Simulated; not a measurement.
# Lu_B in BP (F-43m), charge 0

How does the lattice of BP (F-43m) respond to Lu_B at charge 0, and which states lie at the filling edge? The model is a cell of 54 host atoms with 1 B taken out and 1 Lu put in.

Program: an electronic-structure code. Level of theory: plane-wave PAW DFT, r2SCAN; relaxation and single points of a defect supercell. Results are calculated unless marked as measured.

### Step 1. Starting point

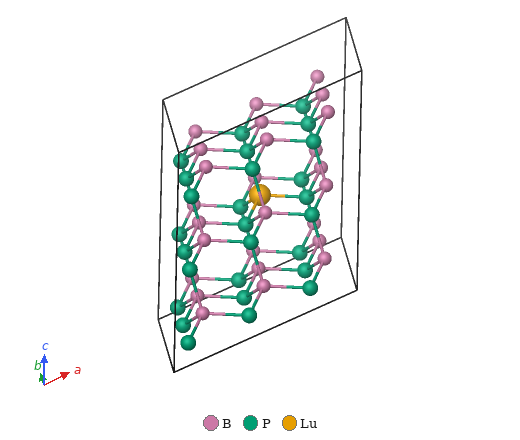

The starting structure, seen slightly off an axis (boron pink, phosphorus teal, lutetium orange).

The cell holds 54 atoms: 26 B, 27 P and 1 Lu. Cell: a = 9.623 Å, b = 9.623 Å, c = 9.623 Å, α = 60.0°, β = 60.0°, γ = 60.0°. It derives from BP (space group F-43m). Nearest the centre at fractional (0.667, 0.333, 0.667): Lu47 at 0.00 Å, P22 at 1.96 Å, P40 at 1.96 Å, P24 at 1.96 Å, P28 at 1.96 Å, B41 at 3.21 Å, B35 at 3.21 Å, B29 at 3.21 Å.

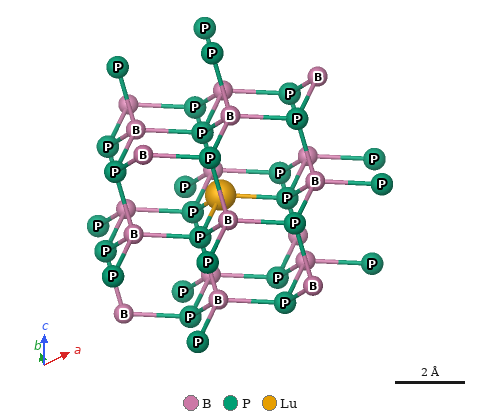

The atoms within 5 Å of the centre.

As a file:

```xyz
54
Lattice="0.0000 6.8046 6.8046 6.8046 0.0000 6.8046 6.8046 6.8046 0.0000" Properties=species:S:1:pos:R:3 pbc="T T T"
B     0.0000    0.0000    0.0000
P     3.4023    3.4023    3.4023
B     2.2682    2.2682    0.0000
P     5.6705    5.6705    3.4023
B     4.5364    4.5364    0.0000
P     7.9386    7.9386    3.4023
B     2.2682    0.0000    2.2682
P     5.6705    3.4023    5.6705
B     4.5364    2.2682    2.2682
P     7.9386    5.6705    5.6705
B     6.8046    4.5364    2.2682
P    10.2068    7.9386    5.6705
B     4.5364    0.0000    4.5364
P     7.9386    3.4023    7.9386
B     6.8046    2.2682    4.5364
P    10.2068    5.6705    7.9386
B     9.0727    4.5364    4.5364
P    12.4750    7.9386    7.9386
B     0.0000    2.2682    2.2682
P     3.4023    5.6705    5.6705
B     2.2682    4.5364    2.2682
P     5.6705    7.9386    5.6705
B     4.5364    6.8046    2.2682
P     7.9386   10.2068    5.6705
B     2.2682    2.2682    4.5364
P     5.6705    5.6705    7.9386
B     4.5364    4.5364    4.5364
P     7.9386    7.9386    7.9386
B     6.8046    6.8046    4.5364
P    10.2068   10.2068    7.9386
B     4.5364    2.2682    6.8046
P     7.9386    5.6705   10.2068
B     6.8046    4.5364    6.8046
P    10.2068    7.9386   10.2068
B     9.0727    6.8046    6.8046
P    12.4750   10.2068   10.2068
B     0.0000    4.5364    4.5364
P     3.4023    7.9386    7.9386
B     2.2682    6.8046    4.5364
P     5.6705   10.2068    7.9386
B     4.5364    9.0727    4.5364
P     7.9386   12.4750    7.9386
B     2.2682    4.5364    6.8046
P     5.6705    7.9386   10.2068
B     4.5364    6.8046    6.8046
P     7.9386   10.2068   10.2068
Lu    6.8046    9.0727    6.8046
P    10.2068   12.4750   10.2068
B     4.5364    4.5364    9.0727
P     7.9386    7.9386   12.4750
B     6.8046    6.8046    9.0727
P    10.2068   10.2068   12.4750
B     9.0727    9.0727    9.0727
P    12.4750   12.4750   12.4750
```

Known beforehand: the electronic dielectric constant, 9.31, and the static one, 9.42, computed on the host (DFPT, PBEsol, on the r2SCAN cell), and a cell off the functional's own equilibrium shifts the ionic part.

The cell's shortest repeat is 9.6 Å.

### Step 2. Relaxing the atoms, r2SCAN

Each atom starts 0.05 Å or so off its site in a random direction: a symmetric start keeps its symmetry, and would miss off-centre moves and Jahn–Teller distortions. Forces are taken on a 2×2×2 shifted mesh.

Input file q0.relax/input.yaml:

```yaml
crystal:
  lattice:
    - [0.0, 2.26818541, 2.26818541]
    - [2.26818541, 0.0, 2.26818541]
    - [2.26818541, 2.26818541, 0.0]
  atoms:
    - { symbol: B, position: [0.0, 0.0, 0.0] }
    - { symbol: P, position: [0.75, 0.75, 0.75] }
  supercell: [3, 3, 3]
  defects: [{ substitution: { at: 46, symbol: Lu } }]
basis:
  ecutwfc: 500
  xc_grid: 2
hamiltonian:
  xc: r2scan
  pseudopotentials: { kind: paw, paw: { folder: soft_1 } }
kpoints:
  mp_grid: { grid: [2, 2, 2], shift: [0.5, 0.5, 0.5] }
scf:
  occupations: { method: fixed }
  max_iter: 60
output:
  forces: true
  charged_corrections: { epsilon: 9.31, static_epsilon: 9.42 }
relax:
  f_tol: 0.02
  max_steps: 80
  random_displacement: { amplitude: 0.05, seed: 9696 }
checkpoint:
  write: "../q0.relax.run"
  compress: false
  write_wavefunctions: true
  write_every: 100000
```

Started as:

```sh
> dft run input.yaml --threads 4 --pin off --max-ram 7536MiB --backend cpu --events-out ev --progress --plain --runs-dir out
```

Numbers of over 12 decimals in the logs are rounded to 6 here.

Log:

```text
[... repeated set-up lines and file paths are left out, and long positions are rounded to six places ...]
Engine: dft, aarch64-unknown-linux-gnu
Pseudopotentials: kind: paw
Pseudopotential: B, paw, valence charge 3, recommended cutoff 500 eV (meta_gga), soft_1/B.paw
Pseudopotential: P, paw, valence charge 5, recommended cutoff 500 eV (meta_gga), soft_1/P.paw
Pseudopotential: Lu, paw, valence charge 25, recommended cutoff 500 eV (meta_gga), soft_1/Lu.paw
Functional definition: r2SCAN
  parameter k0 = 0.174
  parameter k1 = 0.065
  parameter a1 = 4.9479
  exchange = r2scan_x(k0 = k0, k1 = k1, a1 = a1)
  correlation = r2scan_c
Crystal: 54 atoms, lattice volume = 630.129 Å³
Basis set: ecut = 500 eV, 16049 PW (Γ), exchange–correlation on 144×144×144 points (8 copies of the dense FFT grid, shifted against one another)
Bands: 173, of which v1, the nominal top of the filled ones, is band 119 counted from 1 (118 counted from 0)
Symmetry: 1 space group operations
k-points: 4 of 8 (time reversal used)
Non-local potential: B, projectors of the file, l = 0: 2, l = 1: 2, l = 2: 1
Non-local potential: P, projectors of the file, l = 0: 2, l = 1: 2, l = 2: 1
Non-local potential: Lu, projectors of the file, l = 0: 3, l = 1: 2, l = 2: 2, l = 3: 3
PAW form: soft (Blöchl's): semilocal exchange-correlation on the pseudo side does not see the compensation charge
PAW frozen core: B, regenerated for the run's functional (the file was generated under x = pbe(κ = 0.804, μ = 0.219515), c = pbe(β = 0.066725))
PAW frozen core: P, regenerated for the run's functional (the file was generated under x = pbe(κ = 0.804, μ = 0.219515), c = pbe(β = 0.066725))
PAW frozen core: Lu, regenerated for the run's functional (the file was generated under x = pbe(κ = 0.804, μ = 0.219515), c = pbe(β = 0.066725))
PAW one-centre angular grid: B, 302 points (default); XC on 223 of its mesh's 2233 points in the sphere
PAW one-centre angular grid: P, 302 points (default); XC on 160 Gauss nodes
PAW one-centre angular grid: Lu, 974 points (default); XC on 160 Gauss nodes
Initial density: superposition of atomic densities (chi_scale 0.1, normalization cell, long waves kept (reshape's long-wave potential 0.18 eV rms))
Initial wavefunctions: pseudopotential atomic-orbital guess
Functional: x = r2scan, c = r2scan; τ floored in thin density (d = 2e-4 eV/Å³)
SCF iter   1: F=—  HF=-39353.815917 eV  |F-HF|=—  |Δ(HF+E_count)|=         —  Δρ=1.08e-1  dr2=2.22e2  dr2_τ=1.02e1  ethr=3.10e-3  ⟨swp⟩=5.0  Hψ=2781  notcnv=0  defer=208
preconditioner: auto → Resta (q_TF=auto, 2.320 Å⁻¹)  ε∞=4.5  [insulator: Δε(μ)=0.114 eV  Ē_g=11.926 eV  n_scr=136 (ndim 8)  ℏωp=22.4 eV  f_vac=0.000  ε∞_Penn≈4.5]
SCF iter   2: F=—  HF=-39326.882309 eV  |F-HF|=—  |Δ(HF+E_count)|=    2.69e1  Δρ=1.65e-1  dr2=1.77e2  dr2_τ=3.94e0  ethr=3.10e-3  ⟨swp⟩=6.0  Hψ=1478  notcnv=0  defer=195
SCF iter   3: F=—  HF=-39326.824715 eV  |F-HF|=—  |Δ(HF+E_count)|=   5.76e-2  Δρ=5.92e-2  dr2=2.24e1  dr2_τ=9.02e-1  ethr=3.10e-3  ⟨swp⟩=4.0  Hψ=2058  notcnv=0  defer=206
SCF iter   4: F=—  HF=-39321.634941 eV  |F-HF|=—  |Δ(HF+E_count)|=    5.19e0  Δρ=3.96e-2  dr2=9.54e0  dr2_τ=9.67e-2  ethr=3.10e-3  ⟨swp⟩=3.0  Hψ=1226  notcnv=0  defer=201
SCF iter   5: F=—  HF=-39319.476004 eV  |F-HF|=—  |Δ(HF+E_count)|=    2.16e0  Δρ=9.60e-3  dr2=5.97e-1  dr2_τ=2.31e-2  ethr=3.10e-3  ⟨swp⟩=3.0  Hψ=1229  notcnv=0  defer=199
SCF iter   6: F=—  HF=-39319.410483 eV  |F-HF|=—  |Δ(HF+E_count)|=   6.55e-2  Δρ=1.52e-3  dr2=1.26e-2  dr2_τ=6.49e-4  ethr=2.51e-4  ⟨swp⟩=2.8  Hψ=1223  notcnv=0  defer=207
SCF iter   7: F=—  HF=-39319.418030 eV  |F-HF|=—  |Δ(HF+E_count)|=   7.55e-3  Δρ=1.25e-3  dr2=9.23e-3  dr2_τ=6.49e-5  ethr=5.30e-6  ⟨swp⟩=3.0  Hψ=1059  notcnv=0  defer=208
SCF iter   8: F=—  HF=-39319.416564 eV  |F-HF|=—  |Δ(HF+E_count)|=   1.47e-3  Δρ=6.31e-4  dr2=2.42e-3  dr2_τ=5.27e-6  ethr=3.88e-6  ⟨swp⟩=2.0  Hψ=820  notcnv=0  defer=208
SCF iter   9: F=—  HF=-39319.416076 eV  |F-HF|=—  |Δ(HF+E_count)|=   4.88e-4  Δρ=3.40e-4  dr2=7.02e-4  dr2_τ=9.27e-7  ethr=1.02e-6  ⟨swp⟩=2.0  Hψ=988  notcnv=0  defer=208
SCF iter  10: F=—  HF=-39319.415913 eV  |F-HF|=—  |Δ(HF+E_count)|=   1.63e-4  Δρ=1.04e-4  dr2=6.45e-5  dr2_τ=7.43e-8  ethr=2.95e-7  ⟨swp⟩=2.0  Hψ=1090  notcnv=0  defer=208
SCF iter  11: F=-39319.415896 eV  HF=-39319.415896 eV  |F-HF|=3.85e-7  |Δ(HF+E_count)|=   1.63e-5  Δρ=9.58e-6  dr2=4.81e-7  dr2_τ=1.19e-8  ethr=4.20e-9  ⟨swp⟩=5.0  Hψ=2675  notcnv=0
SCF 1 converged in 11 iterations: F = -39319.415896 eV  dr2 = 4.81e-7
  greatest PAW one-centre occupation: 0.998 electrons in one spin orbital (limit 2), on the Lu atom at site 46 (counted from 0), in its partial waves of l = 0
relax step   1: F+E_penalty+E_count = -39319.41589582 eV  Δ(F+E_penalty+E_count) = +0.000e0 eV  max|allowed force component| = 1.044e1 eV/Å  Δτ_max = 0.0000 Å  (11 SCF iters, dr2 threshold 1.00e-5 eV, accepted)
[... the SCF cycles and remarks between the steps are left out from here to the last step ...]
relax step   2: F+E_penalty+E_count = -39328.34694389 eV  Δ(F+E_penalty+E_count) = -8.931e0 eV  max|allowed force component| = 4.845e0 eV/Å  Δτ_max = 0.1975 Å  (6 SCF iters, dr2 threshold 1.00e-4 eV, accepted)
relax step   3: F+E_penalty+E_count = -39332.22331140 eV  Δ(F+E_penalty+E_count) = -3.876e0 eV  max|allowed force component| = 1.075e0 eV/Å  Δτ_max = 0.1974 Å  (7 SCF iters, dr2 threshold 1.00e-4 eV, accepted)
relax step   4: F+E_penalty+E_count = -39332.56120500 eV  Δ(F+E_penalty+E_count) = -3.379e-1 eV  max|allowed force component| = 3.986e-1 eV/Å  Δτ_max = 0.2000 Å  (6 SCF iters, dr2 threshold 7.22e-5 eV, accepted)
relax step   5: F+E_penalty+E_count = -39332.66936088 eV  Δ(F+E_penalty+E_count) = -1.082e-1 eV  max|allowed force component| = 4.072e-1 eV/Å  Δτ_max = 0.1420 Å  (7 SCF iters, dr2 threshold 9.93e-6 eV, accepted)
relax step   6: F+E_penalty+E_count = -39332.81951793 eV  Δ(F+E_penalty+E_count) = -1.502e-1 eV  max|allowed force component| = 3.464e-1 eV/Å  Δτ_max = 0.1959 Å  (7 SCF iters, dr2 threshold 2.28e-5 eV, accepted)
relax step   7: F+E_penalty+E_count = -39332.89274453 eV  Δ(F+E_penalty+E_count) = -7.323e-2 eV  max|allowed force component| = 2.662e-1 eV/Å  Δτ_max = 0.1556 Å  (6 SCF iters, dr2 threshold 8.68e-5 eV, accepted)
relax step   8: F+E_penalty+E_count = -39332.92422195 eV  Δ(F+E_penalty+E_count) = -3.148e-2 eV  max|allowed force component| = 3.196e-1 eV/Å  Δτ_max = 0.1193 Å  (6 SCF iters, dr2 threshold 4.19e-5 eV, accepted)
relax step   9: F+E_penalty+E_count = -39333.00559620 eV  Δ(F+E_penalty+E_count) = -8.137e-2 eV  max|allowed force component| = 1.032e-1 eV/Å  Δτ_max = 0.2000 Å  (7 SCF iters, dr2 threshold 6.03e-5 eV, accepted)
relax step  10: F+E_penalty+E_count = -39332.98362162 eV  Δ(F+E_penalty+E_count) = +2.197e-2 eV  max|allowed force component| = 3.464e-1 eV/Å  Δτ_max = 0.1967 Å  (8 SCF iters, dr2 threshold 1.11e-6 eV, rejected (line search))
relax step  11: F+E_penalty+E_count = -39333.01741541 eV  Δ(F+E_penalty+E_count) = -1.182e-2 eV  max|allowed force component| = 1.088e-1 eV/Å  Δτ_max = 0.0960 Å  (8 SCF iters, accepted)
relax step  12: F+E_penalty+E_count = -39333.01975146 eV  Δ(F+E_penalty+E_count) = -2.336e-3 eV  max|allowed force component| = 1.992e-2 eV/Å  Δτ_max = 0.0235 Å  (6 SCF iters, dr2 threshold 1.23e-6 eV, accepted)
iter 1 solved again at ethr=3.16e-10 eV; its pass at ethr=3.10e-3 eV (dr2=7.51e-7 eV) is discarded
SCF iter   1: F=—  HF=-39333.019751 eV  |F-HF|=—  |Δ(HF+E_count)|=         —  Δρ=1.53e-5  dr2=7.51e-7  dr2_τ=6.30e-8  ethr=3.16e-10  ⟨swp⟩=1.0  Hψ=1624  notcnv=0  defer=207
SCF iter   2: F=—  HF=-39333.019752 eV  |F-HF|=—  |Δ(HF+E_count)|=   4.55e-7  Δρ=1.09e-5  dr2=3.78e-7  dr2_τ=2.49e-8  ethr=3.16e-10  ⟨swp⟩=2.0  Hψ=984  notcnv=0  defer=207
SCF iter   3: F=—  HF=-39333.019752 eV  |F-HF|=—  |Δ(HF+E_count)|=   2.09e-7  Δρ=6.67e-6  dr2=1.45e-7  dr2_τ=9.62e-9  ethr=1.59e-10  ⟨swp⟩=2.0  Hψ=984  notcnv=0  defer=207
SCF iter   4: F=-39333.019752 eV  HF=-39333.019752 eV  |F-HF|=2.84e-9  |Δ(HF+E_count)|=   2.94e-8  Δρ=1.02e-6  dr2=4.40e-9  dr2_τ=4.45e-10  ethr=4.20e-11  ⟨swp⟩=5.0  Hψ=2331  notcnv=0
SCF 13 converged in 4 iterations: F = -39333.019752 eV  dr2 = 4.40e-9
relax step  13: F+E_penalty+E_count = -39333.01975178 eV  Δ(F+E_penalty+E_count) = -3.198e-7 eV  max|allowed force component| = 1.983e-2 eV/Å  Δτ_max = 0.0000 Å  (4 SCF iters, accepted)
NSCF: frozen V_eff on 4 k-points
the band table was solved once a step of the walk had ended and its energy, with any forces and stress, was formed, with the checks that follow a solve (3936 applications of the Hamiltonian). They found nothing against the state; [...]
iter 1 solved again at ethr=1.85e-12 eV; its pass at ethr=3.10e-3 eV (dr2=4.40e-9 eV) is discarded
SCF iter   1: F=—  HF=-39333.019752 eV  |F-HF|=—  |Δ(HF+E_count)|=         —  Δρ=1.02e-6  dr2=4.41e-9  dr2_τ=4.45e-10  ethr=1.85e-12  ⟨swp⟩=2.0  Hψ=2396  notcnv=0
SCF iter   2: F=-39333.019752 eV  HF=-39333.019752 eV  |F-HF|=6.26e-10  |Δ(HF+E_count)|=   3.40e-9  Δρ=7.90e-7  dr2=2.11e-9  dr2_τ=7.37e-11  ethr=1.85e-12  ⟨swp⟩=3.0  Hψ=1660  notcnv=0
SCF 14 converged in 2 iterations: F = -39333.019752 eV  dr2 = 2.11e-9
NSCF: frozen V_eff on 4 k-points
the band table was solved once a step of the walk had ended and its energy, with any forces and stress, was formed, with the checks that follow a solve (2526 applications of the Hamiltonian). They found nothing against the state; [...]
SCF converged after 2 iterations
Free energy (F): -39333.019752 eV
Harris-Foulkes:  -39333.019752 eV  (|F-HF|=6.26e-10)
Internal energy: -39333.019752 eV  (E = F + TS)
E sigma→0 (E₀):  -39333.019752 eV
Fermi energy:    10.267852 eV
--- Per-component energies (eV) ---
  E_band       = 533.115953
  E_kinetic    = 3668.177580
  E_local      = -11020.920186  (includes V_loc(G=0)·N_el)
  E_nonlocal   = 1717.610271
  E_hartree    = 4608.268269
  E_xc         = -2928.175456
  E_vxc        = -3207.521456  (∫ρ·V_xc dr)
  E_paw        = -24781.785873  (= ΣΔE_a)
  E_vpaw       = 10.443196  (= ΣTr[D̂ρ^β])
  E_aug_tail   = -0.000004  (compensation charges beyond the density's cutoff)
  E_vtau       = 148.788457  (kinetic-family band-sum trace: ∫τ·v_τ [+ j·A + Jᵃ·Aᵃ] dr)
  E_ewald      = -10593.935219
  E_core_change = -2.259134  (= ΣΔE_core)
  E_smearing   = -0.000000  (= −TS)
  E_closure    = 0.000000  (closes the sum)
  Σ components = -39333.019752   (vs F -39333.019752, Δ=0.00e0)
--- Forces (eV/Å), atoms counted from 1 ---
  atom   1  B      0.00038340     0.00330240     0.00023612
  atom   2  P     -0.01292240     0.00555005     0.00439770
  [... 19 atoms left out ...]
  atom  22  P      0.01216395    -0.00756829     0.00807649
  [... 1 atom left out ...]
  atom  24  P      0.01632111    -0.00186151    -0.00512646
  atom  25  B     -0.00207994    -0.00250015     0.00374819
  [... 2 atoms left out ...]
  atom  28  P     -0.00180109     0.00393628     0.00810670
  atom  29  B     -0.00838551    -0.00294146    -0.00824209
  [... 5 atoms left out ...]
  atom  35  B      0.00192494     0.00003646    -0.00083168
  [... 4 atoms left out ...]
  atom  40  P      0.00056862    -0.00303542     0.00136265
  atom  41  B      0.01663405     0.01399698     0.01986245
  [... 3 atoms left out ...]
  atom  45  B     -0.00034871     0.00184888    -0.00243064
  [... 1 atom left out ...]
  atom  47  Lu    -0.00091681    -0.00849318    -0.00311181
  [... 7 atoms left out ...]
  max |Σ_I F_I| component: 6.08e-3 eV/Å
--- Band table (eV) ---
  k-point 0: bands = ["-46.8726", "-17.2606", "-17.1877", "-17.0591", [... 165 left out ...] "16.2515", "16.3917", "16.4800", "16.6821"]
  k-point 1: bands = ["-46.8726", "-17.2606", "-17.1877", "-17.0591", [... 165 left out ...] "16.0695", "16.1443", "16.2305", "16.2417"]
  [... further k-points left out ...]
--- Relaxed structure (13 steps of the walk, 12 accepted, 0 SCFs on fresh bases) ---
  F+E_penalty+E_count = -39333.01975178 eV   max|allowed force component| = 1.983e-2 eV/Å
  atoms:
    - { symbol: B, position: [-0.000383, 0.004716, 0.000131] }
    - { symbol: P, position: [0.249228, 0.255142, 0.249884] }
    [... 19 atoms left out ...]
    - { symbol: P, position: [0.542428, 0.216047, 0.542935] }
    [... 1 atom left out ...]
    - { symbol: P, position: [0.566680, 0.249399, 0.959442] }
    - { symbol: B, position: [0.326454, 0.338703, 0.007330] }
    [... 2 atoms left out ...]
    - { symbol: P, position: [0.583482, 0.575883, 0.584153] }
    - { symbol: B, position: [0.325264, 0.339358, 0.671996] }
    [... 5 atoms left out ...]
    - { symbol: B, position: [0.335097, 0.668264, 0.666459] }
    [... 4 atoms left out ...]
    - { symbol: P, position: [0.959183, 0.249444, 0.567171] }
    - { symbol: B, position: [0.666112, -0.012487, 0.666684] }
    [... 3 atoms left out ...]
    - { symbol: B, position: [0.671469, 0.339238, 0.325686] }
    [... 1 atom left out ...]
    - { symbol: Lu, position: [0.678807, 0.239091, 0.678996] }
    [... 7 atoms left out ...]
```

It took 6.5 min on 4 threads of Arm Neoverse V1, shared host; peak memory 3.2 GiB; 25 min of CPU time.

The steps of the relaxation:

```csv
step,energy less that of the first step (eV),largest force component (eV/Å)
1,0.0000,10.4422
2,-8.9310,4.8455
3,-12.8074,1.0751
4,-13.1453,0.3986
5,-13.2535,0.4072
6,-13.4036,0.3464
7,-13.4768,0.2662
8,-13.5083,0.3196
9,-13.5897,0.1032
10,-13.5677,0.3464
11,-13.6015,0.1088
12,-13.6039,0.0199
13,-13.6039,0.0198
```

Relaxation step 10 was tried and not accepted.

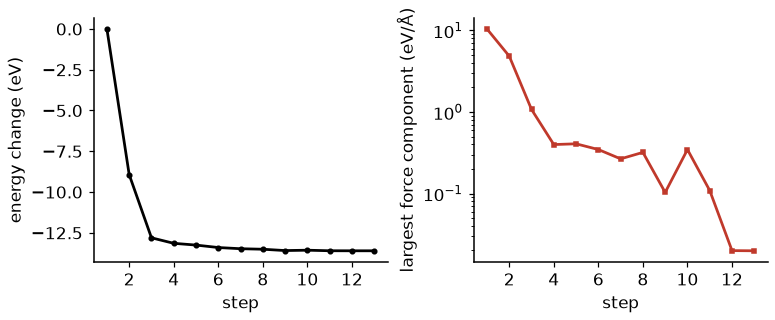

Energy and largest force along the relaxation.

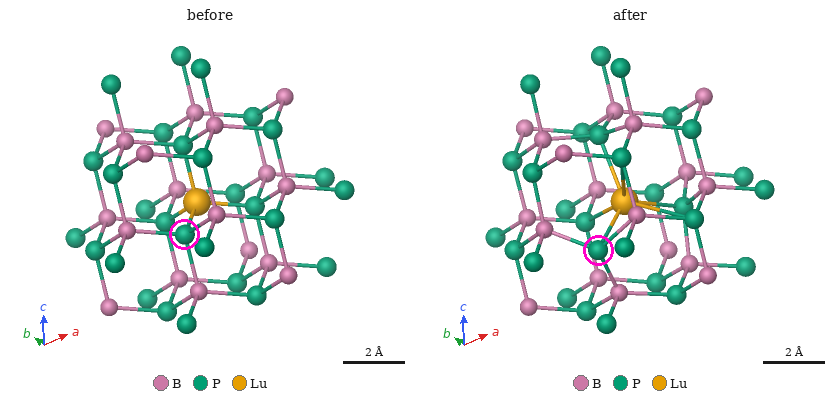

Before and after: the atoms that start within 5 Å of the centre. P22, which moves most, is ringed if it is among them.

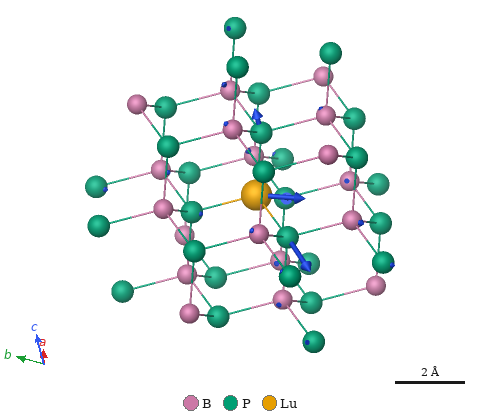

Displacements in the relaxation from the typed sites near the centre, exaggerated, the mean shift taken out; the longest in the cell stands for 0.91 Å.

The atoms that moved most (Å, from the sites as typed, ahead of the random displacement, the mean shift of all atoms taken out):

```csv
atom,dx,dy,dz,length
P22,-0.509,-0.556,-0.509,0.909
Lu47,-0.560,0.164,-0.558,0.808
P40,-0.117,0.177,0.286,0.356
P24,0.284,0.175,-0.117,0.354
B41,-0.088,-0.006,-0.088,0.125
B11,0.060,0.046,0.072,0.105
B43,0.071,0.045,0.060,0.103
P34,-0.063,-0.002,-0.063,0.090
```

The largest force component ends at 0.0198 eV/Å, within the tolerance of 0.02 eV/Å. The energy fell by 13.60 eV, counted from the randomly displaced start.

Neighbours of Lu47 at the end:

```csv
atom,distance (Å)
P40,2.389
P24,2.389
P22,2.405
B41,2.547
P28,2.662
B5,2.791
B37,2.794
P52,3.045
P36,3.048
B45,3.064
B29,3.065
```

(Continued in part 2 of 2.)

[Logs are printed without paths, hosts, clocks, repeated set-up lines and the standing remarks that a program may print on its own settings, such as how far it seeks lower states.]

[Hosts, paths, dates, database ids (printed as entryN), source tags and the programs' standing remarks are cut or masked in the printed files.]

[A defect's name tells the site on which it was built; relaxed atoms can leave that site.]

[For some hosts the program warned that the k-mesh of the response run may be too coarse for force constants and the static dielectric constant; such warnings are not shown here.]
